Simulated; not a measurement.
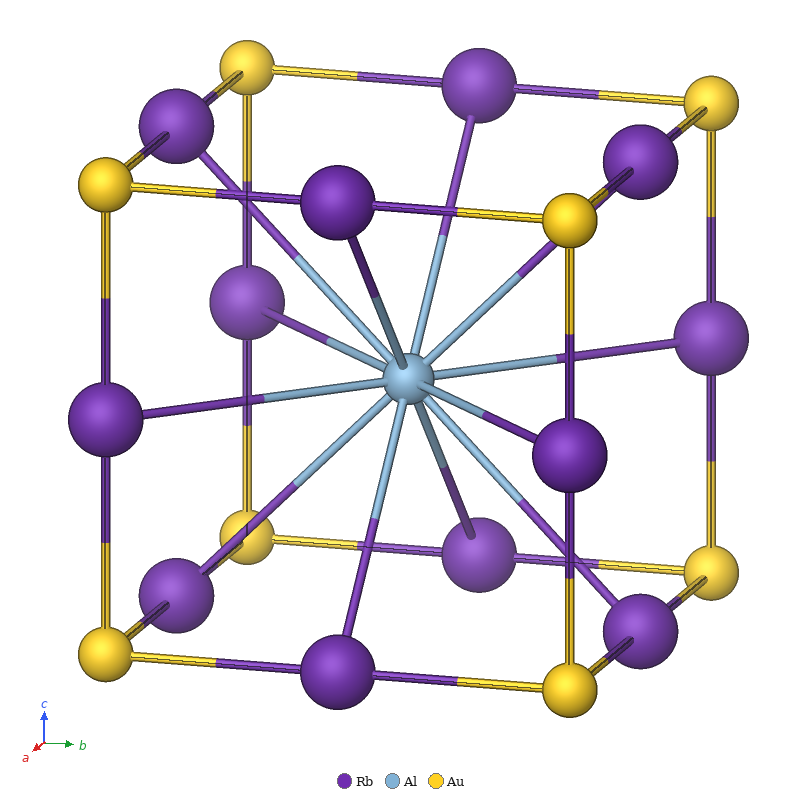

Crystal structure, ball-and-stick style, seen slightly off an axis. One conventional unit cell is framed, with atoms on its boundary repeated. Cell: a = 6.57 Å, b = 6.57 Å, c = 6.57 Å, α = 90.00°, β = 90.00°, γ = 90.00°.

Its origin is a structure type filled with these elements by a generator (whether the compound takes this form wasn't checked). Earlier steps of the study may have refined or changed the cell and positions. An electronic-structure calculation with the program was run on it.

In words:

Answer. Chemical formula Rb3AlAu. It is primitive cubic, space group Pm-3m (No. 221). Cell content: 3 Rb, 1 Al, 1 Au, that is 1 formula unit. About every Rb there are four Al and two Au in a distorted octahedral arrangement (about 4.6 Å to Al, 3.3 Å to Au). Al is surrounded by twelve Rb in a cuboctahedral arrangement at about 4.6 Å. Each Au has six Rb in an octahedral arrangement at about 3.3 Å. The bonds build a three-dimensional framework.

Electronic-structure method: unnamed code, DFT PBE, scalar-relativistic, plane waves, PAW. Parameters: plane waves up to 420 eV, k-point mesh 6×6×6, Gaussian smearing of 0.1 eV, no spin polarisation.

Is it conducting or gapped at this level?

Answer. A metal: bands cross the Fermi level.

List the Bader charges.

Answer. Rb +0.66 e; Al -1.00 e; Au -0.98 e.

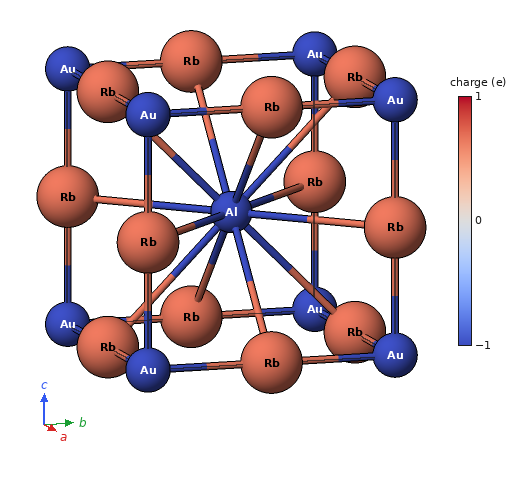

The atoms coloured by those charges. The run's cell of 5 atoms is drawn.

Is the structure relaxed at this level of theory?

Answer. Yes. All forces vanish to within 0.01 eV/Å. The pressure is 0.0 GPa, close to zero.

Cost: the PBE single point behind this (5 atoms in its input) took 73 s of wall time on one thread of Arm Neoverse V1, with a peak memory of 0.74 GiB. The command was `dft run input.yaml --threads 1 --pin off --max-ram 2048MiB --backend cpu --events-out ev --progress --plain --runs-dir out`. The host was shared, and the program was a development build.
